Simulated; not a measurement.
# GeH8OSi2: one molecule under many settings

Aim: run GeH8OSi2 under a spread of inputs, and see what each costs and gives.

The runs use an electronic-structure code, Gaussian basis; the settings change from run to run.

### 1 The molecule

An earlier PBE0-D4 in a triple-zeta def2 set relaxation fixed the geometry.

SMILES `[SiH3]O[SiH2][GeH3]`, 12 atoms, charge 0, spin multiplicity 1.

Atoms are counted from 1 here; the program's logs count them from 0.

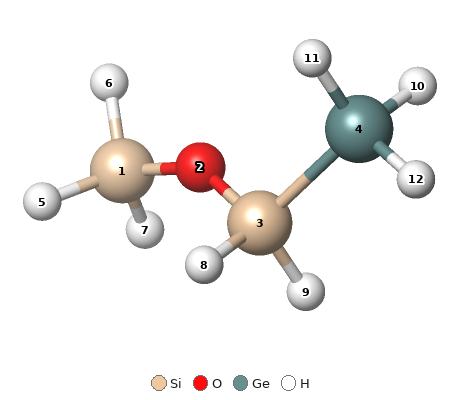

The geometry (silicon light orange, oxygen red, germanium teal, hydrogen white); atoms are numbered from 1 in the order of the file.

### 2 CAM-B3LYP/def2-mTZVPP

This run has multiplicity 3, finite nuclei, D3(BJ) with three-body dispersion, relativity set to none.

in.yaml reads:

```yaml
crystal:
  periodic: [false, false, false]
  atoms:
    - {symbol: Si, position_ang: [0.137320, 2.481602, 0.274936]}
    - {symbol: O, position_ang: [0.132081, 0.853743, 0.113943]}
    - {symbol: Si, position_ang: [-0.782416, -0.477172, -0.165703]}
    - {symbol: Ge, position_ang: [0.626973, -2.392025, -0.143331]}
    - {symbol: H, position_ang: [-0.725800, 2.885746, 1.415723]}
    - {symbol: H, position_ang: [1.532313, 2.916461, 0.525423]}
    - {symbol: H, position_ang: [-0.371122, 3.120385, -0.967356]}
    - {symbol: H, position_ang: [-1.833465, -0.596172, 0.883207]}
    - {symbol: H, position_ang: [-1.464828, -0.351983, -1.483952]}
    - {symbol: H, position_ang: [1.707447, -2.291028, -1.232838]}
    - {symbol: H, position_ang: [1.324014, -2.544844, 1.218806]}
    - {symbol: H, position_ang: [-0.205517, -3.659913, -0.404760]}
basis:
  gaussian: {orbitals: def2-mTZVPP, nuclear_model: gaussian}
magnetization: {spin_polarized: true, initial_magnetization: 2}
hamiltonian: {xc: {name: CAM-B3LYP}, dispersion: d3bjatm, pseudopotentials: {relativity: none}}
output: {forces: true}
```

The run is started by

```console
$ dft run in.yaml --threads 4 --pin off --events-out ev --progress --plain --max-ram 10444MiB
```

Output, shortened:

```text
Functional definition: CAM-B3LYP
  name "CAM-B3LYP"
  cite "Yanai, Tew & Handy, Chem. Phys. Lett. 393, 51 (2004) doi:10.1016/j.cplett.2004.06.011"
  cite "Iikura, Tsuneda, Yanai & Hirao, J. Chem. Phys. 115, 3540 (2001) doi:10.1063/1.1383587"
  cite "Becke, Phys. Rev. A 38, 3098 (1988) doi:10.1103/PhysRevA.38.3098"
  cite "Lee, Yang & Parr, Phys. Rev. B 37, 785 (1988) doi:10.1103/PhysRevB.37.785"
  cite "Vosko, Wilk & Nusair, Can. J. Phys. 58, 1200 (1980) doi:10.1139/p80-159"
[...]
  # Exact exchange under (alpha + beta erf(omega r))/r, Becke's under what is left of 1/r.
[...]
1449 factors; integrals over basis functions are off by at most 1.3e-3 eV
551 factors; integrals over basis functions are off by at most 5.5e-6 eV
[...]
mean field -74450.37731023 eV, -2736.0009018726 hartree, gradient 2.8e-5 eV, S^2 2.004242; 6 other end points of the search recorded, 0 dependent functions left out
[...]
reference -74450.37746897 eV, -2736.0009077064 hartree; 39, 37 occupied and 115, 117 virtual orbitals, 1449 factors
Total energy: -74450.61226944 eV, -2736.0095364645 hartree
Atom 0 at     0.137320     2.481602     0.274936 Å, force     0.019871     0.988699     0.097981 eV/Å
Atom 1 at     0.132081     0.853743     0.113943 Å, force     0.185664    -0.753827    -0.041557 eV/Å
Atom 2 at    -0.782416    -0.477172    -0.165703 Å, force    -2.174217     1.146292    -0.224775 eV/Å
Atom 3 at     0.626973    -2.392025    -0.143331 Å, force     1.158133    -1.031211     0.076076 eV/Å
Atom 4 at    -0.725800     2.885746     1.415723 Å, force     0.121175    -0.035306    -0.128254 eV/Å
Atom 5 at     1.532313     2.916461     0.525423 Å, force    -0.137403    -0.048592    -0.025010 eV/Å
Atom 6 at    -0.371122     3.120385    -0.967356 Å, force     0.080311    -0.061832     0.149270 eV/Å
Atom 7 at    -1.833465    -0.596172     0.883207 Å, force     0.596680    -0.196417     0.336834 eV/Å
Atom 8 at    -1.464828    -0.351983    -1.483952 Å, force     0.674766    -0.142586    -0.171314 eV/Å
Atom 9 at     1.707447    -2.291028    -1.232838 Å, force    -0.181039     0.156013    -0.227298 eV/Å
Atom 10 at     1.324014    -2.544844     1.218806 Å, force    -0.246361     0.113470     0.187618 eV/Å
Atom 11 at    -0.205517    -3.659913    -0.404760 Å, force    -0.097581    -0.134703    -0.029571 eV/Å
Dipole moment:     0.192992    -0.297265    -0.000856 e Å
```

Run time: 12 s. Hardware: 4 threads of Intel Xeon Platinum 8259CL at 2.50GHz, shared host; peak memory 0.8 GiB.

Largest force 2.468 eV/Å, dipole 1.70 D, ⟨S²⟩ 2.004.

### 3 wB97M-V/cc-pVTZ-DK

Edit in.yaml of step 2 so:

```diff
@@ -16,5 +16,4 @@
 basis:
-  gaussian: {orbitals: def2-mTZVPP, nuclear_model: gaussian}
-magnetization: {spin_polarized: true, initial_magnetization: 2}
-hamiltonian: {xc: {name: CAM-B3LYP}, dispersion: d3bjatm, pseudopotentials: {relativity: none}}
+  gaussian: {orbitals: cc-pVTZ-DK}
+hamiltonian: {xc: {name: wB97M-V}}
 output: {forces: true}
```

Launched as before.

Output, shortened:

```text
Functional definition: wB97M-V
  name "wB97M-V"
  cite "Mardirossian & Head-Gordon, J. Chem. Phys. 144, 214110 (2016) doi:10.1063/1.4952647"
  cite "Becke, J. Chem. Phys. 107, 8554 (1997) doi:10.1063/1.475007"
  cite "Vydrov & Van Voorhis, J. Chem. Phys. 133, 244103 (2010) doi:10.1063/1.3521275"
  # Of w^i u^j: cxij and so on, Table III.
[...]
  gx(w, u) = 1 - cx + cx01*u + cx10*w
  gss(w, u) = css00 + css04*u^4 + css10*w + css20*w^2 + css43*w^4*u^3
  gos(w, u) = cos00 + cos10*w + (cos20 + cos21*u)*w^2 + (cos60 + cos61*u)*w^6
[...]
      + integral(e_c_pw_mod_opposite_spin*gos(b97_w_opposite, b97_u_opposite)) + vv10(b, c)
1620 factors; their error is unknown
369 factors; integrals over basis functions are off by at most 1.1e-5 eV
[...]
Atom 2 at    -0.782416    -0.477172    -0.165703 Å, force    -0.244102    -0.402856    -0.078938 eV/Å
Atom 3 at     0.626973    -2.392025    -0.143331 Å, force     0.044641    -0.047428     0.001751 eV/Å
Atom 4 at    -0.725800     2.885746     1.415723 Å, force     0.072038    -0.036488    -0.098623 eV/Å
Atom 5 at     1.532313     2.916461     0.525423 Å, force    -0.128703    -0.041784    -0.023173 eV/Å
Atom 6 at    -0.371122     3.120385    -0.967356 Å, force     0.041495    -0.056653     0.106178 eV/Å
Atom 7 at    -1.833465    -0.596172     0.883207 Å, force     0.088443     0.005245    -0.083891 eV/Å
Atom 8 at    -1.464828    -0.351983    -1.483952 Å, force     0.059064    -0.014529     0.105785 eV/Å
Atom 9 at     1.707447    -2.291028    -1.232838 Å, force    -0.173643    -0.021055     0.178495 eV/Å
Atom 10 at     1.324014    -2.544844     1.218806 Å, force    -0.110939     0.020775    -0.223086 eV/Å
Atom 11 at    -0.205517    -3.659913    -0.404760 Å, force     0.139486     0.199805     0.042491 eV/Å
Dipole moment:    -0.063413     0.061264    -0.004047 e Å
```

Wall time 13 s (4 threads of Intel Xeon Platinum 8259CL at 2.50GHz, shared host); peak memory 1.1 GiB.

Largest force 0.479 eV/Å, dipole 0.42 D.

### 4 SPW92/cc-pVDZ

Options: unrestricted orbitals.

Edit in.yaml of step 3 so:

```diff
@@ -16,4 +16,4 @@
 basis:
-  gaussian: {orbitals: cc-pVTZ-DK}
-hamiltonian: {xc: {name: wB97M-V}}
-output: {forces: true}
+  gaussian: {orbitals: cc-pVDZ}
+magnetization: {spin_polarized: true, initial_magnetization: 0}
+hamiltonian: {xc: {name: SPW92}}
```

The command is unchanged.

Output:

```text
Functional definition: SPW92
  name "SPW92"
  cite "Dirac, Proc. Camb. Phil. Soc. 26, 376 (1930) doi:10.1017/S0305004100016108"
  cite "Slater, Phys. Rev. 81, 385 (1951) doi:10.1103/PhysRev.81.385"
  cite "Perdew & Wang, Phys. Rev. B 45, 13244 (1992) doi:10.1103/PhysRevB.45.13244"
  exchange = slater_x
  correlation = pw_c
1450 factors; their error is unknown
mean field evaluation 1: about -74279.4948 eV, gradient 3.8e1 eV
mean field evaluation 2: about -74249.9369 eV, gradient 9.4e1 eV
mean field evaluation 4: about -74285.0844 eV, gradient 2.7e0 eV
mean field evaluation 8: about -74285.1376 eV, gradient 3.8e-2 eV
mean field evaluation 16: about -74285.1105 eV, gradient 1.8e-5 eV
mean field -74285.11052936 eV, -2729.9274596977 hartree, gradient 1.8e-5 eV, S^2 0.000000; 0 other end points of the search recorded, 0 dependent functions left out
reference -74285.11057615 eV, -2729.9274614170 hartree; 38, 38 occupied and 79, 79 virtual orbitals, 1450 factors
Total energy: -74285.11057615 eV, -2729.9274614170 hartree
```

Run time: 1.1 s. Hardware: 4 threads of Intel Xeon Platinum 8259CL at 2.50GHz, shared host.

⟨S²⟩ 0.000.

### 5 CAM-B3LYP/6-31G

Options: charge +1, multiplicity 2, D4 dispersion.

Edit in.yaml of step 4 so:

```diff
@@ -16,4 +16,6 @@
 basis:
-  gaussian: {orbitals: cc-pVDZ}
-magnetization: {spin_polarized: true, initial_magnetization: 0}
-hamiltonian: {xc: {name: SPW92}}
+  gaussian: {orbitals: 6-31G}
+total_charge: 1
+magnetization: {spin_polarized: true, initial_magnetization: 1}
+hamiltonian: {xc: {name: CAM-B3LYP}, dispersion: d4}
+output: {forces: true}
```

Launched as before.

Output, shortened:

```text
Functional definition: CAM-B3LYP
  name "CAM-B3LYP"
  cite "Yanai, Tew & Handy, Chem. Phys. Lett. 393, 51 (2004) doi:10.1016/j.cplett.2004.06.011"
  cite "Iikura, Tsuneda, Yanai & Hirao, J. Chem. Phys. 115, 3540 (2001) doi:10.1063/1.1383587"
  cite "Becke, Phys. Rev. A 38, 3098 (1988) doi:10.1103/PhysRevA.38.3098"
  cite "Lee, Yang & Parr, Phys. Rev. B 37, 785 (1988) doi:10.1103/PhysRevB.37.785"
  cite "Vosko, Wilk & Nusair, Can. J. Phys. 58, 1200 (1980) doi:10.1139/p80-159"
[...]
  # Exact exchange under (alpha + beta erf(omega r))/r, Becke's under what is left of 1/r.
[...]
861 factors; integrals over basis functions are off by at most 4.5e-4 eV
386 factors; integrals over basis functions are off by at most 5.1e-6 eV
[...]
mean field -74431.41718056 eV, -2735.3041299590 hartree, gradient 3.1e-5 eV, S^2 0.754971; 2 other end points of the search recorded, 0 dependent functions left out
[...]
Atom 2 at    -0.782416    -0.477172    -0.165703 Å, force    -2.021759     0.201138    -0.300899 eV/Å
Atom 3 at     0.626973    -2.392025    -0.143331 Å, force     1.887668    -2.362081     0.053082 eV/Å
Atom 4 at    -0.725800     2.885746     1.415723 Å, force    -0.093177    -0.259064     0.170022 eV/Å
Atom 5 at     1.532313     2.916461     0.525423 Å, force     0.198833    -0.084191     0.021480 eV/Å
Atom 6 at    -0.371122     3.120385    -0.967356 Å, force    -0.032499    -0.219562    -0.235845 eV/Å
Atom 7 at    -1.833465    -0.596172     0.883207 Å, force     0.238055    -0.294305     0.437816 eV/Å
Atom 8 at    -1.464828    -0.351983    -1.483952 Å, force     0.365392    -0.206884    -0.390214 eV/Å
Atom 9 at     1.707447    -2.291028    -1.232838 Å, force    -0.309593     0.458171    -0.023820 eV/Å
Atom 10 at     1.324014    -2.544844     1.218806 Å, force    -0.316171     0.453126     0.019629 eV/Å
Atom 11 at    -0.205517    -3.659913    -0.404760 Å, force    -0.400482     0.463431    -0.014740 eV/Å
Dipole moment:    -0.332448     0.115586    -0.040429 e Å
```

Run time: 4.7 s. Hardware: 4 threads of Intel Xeon Platinum 8259CL at 2.50GHz, shared host.

Largest force 4.318 eV/Å, ⟨S²⟩ 0.755.

### 6 B2PLYP/def2-mTZVPP

This run has high accuracy.

Edit in.yaml of step 5 so:

```diff
@@ -16,6 +16,5 @@
 basis:
-  gaussian: {orbitals: 6-31G}
-total_charge: 1
-magnetization: {spin_polarized: true, initial_magnetization: 1}
-hamiltonian: {xc: {name: CAM-B3LYP}, dispersion: d4}
+  gaussian: {orbitals: def2-mTZVPP}
+hamiltonian: {xc: {name: B2PLYP}}
+accuracy: high
 output: {forces: true}
```

Same command.

Output, shortened:

```text
Functional definition: B2PLYP
  name "B2PLYP"
  cite "Grimme, J. Chem. Phys. 124, 034108 (2006) doi:10.1063/1.2148954"
  cite "Becke, Phys. Rev. A 38, 3098 (1988) doi:10.1103/PhysRevA.38.3098"
  cite "Lee, Yang & Parr, Phys. Rev. B 37, 785 (1988) doi:10.1103/PhysRevB.37.785"
[...]
3117 factors; integrals over basis functions are off by at most 6.5e-8 eV
[...]
mean field -74429.00589573 eV, -2735.2155168761 hartree, gradient 3.0e-8 eV, S^2 0.000000; 0 other end points of the search recorded, 0 dependent functions left out
20 core orbitals not correlated: weight in the atoms' cores, before any rotation towards them, 1.000 or more for the frozen orbitals, at most 0.000 for the correlated occupied ones
reference -74429.00593051 eV, -2735.2155181540 hartree; 18, 18 occupied and 116, 116 virtual orbitals, 3117 factors
second order -21.33519902 eV of doubles, -0.00000000 eV of singles
[...]
Atom 2 at    -0.782416    -0.477172    -0.165703 Å, force    -0.424398    -0.201344    -0.086592 eV/Å
Atom 3 at     0.626973    -2.392025    -0.143331 Å, force     0.127245    -0.174675     0.001468 eV/Å
Atom 4 at    -0.725800     2.885746     1.415723 Å, force     0.112488    -0.035249    -0.141429 eV/Å
Atom 5 at     1.532313     2.916461     0.525423 Å, force    -0.174962    -0.041657    -0.030009 eV/Å
Atom 6 at    -0.371122     3.120385    -0.967356 Å, force     0.067794    -0.064702     0.158459 eV/Å
Atom 7 at    -1.833465    -0.596172     0.883207 Å, force     0.112328     0.017189    -0.134026 eV/Å
Atom 8 at    -1.464828    -0.351983    -1.483952 Å, force     0.066392    -0.013664     0.162193 eV/Å
Atom 9 at     1.707447    -2.291028    -1.232838 Å, force    -0.096745    -0.020136     0.104850 eV/Å
Atom 10 at     1.324014    -2.544844     1.218806 Å, force    -0.059943     0.004553    -0.130978 eV/Å
Atom 11 at    -0.205517    -3.659913    -0.404760 Å, force     0.084710     0.103671     0.023982 eV/Å
Dipole moment:    -0.082918     0.067977    -0.006559 e Å
```

Wall time 22 s (4 threads of Intel Xeon Platinum 8259CL at 2.50GHz, shared host); peak memory 0.86 GiB.

Largest force 0.478 eV/Å, dipole 0.52 D.

(Part 1 of 2 ends here.)
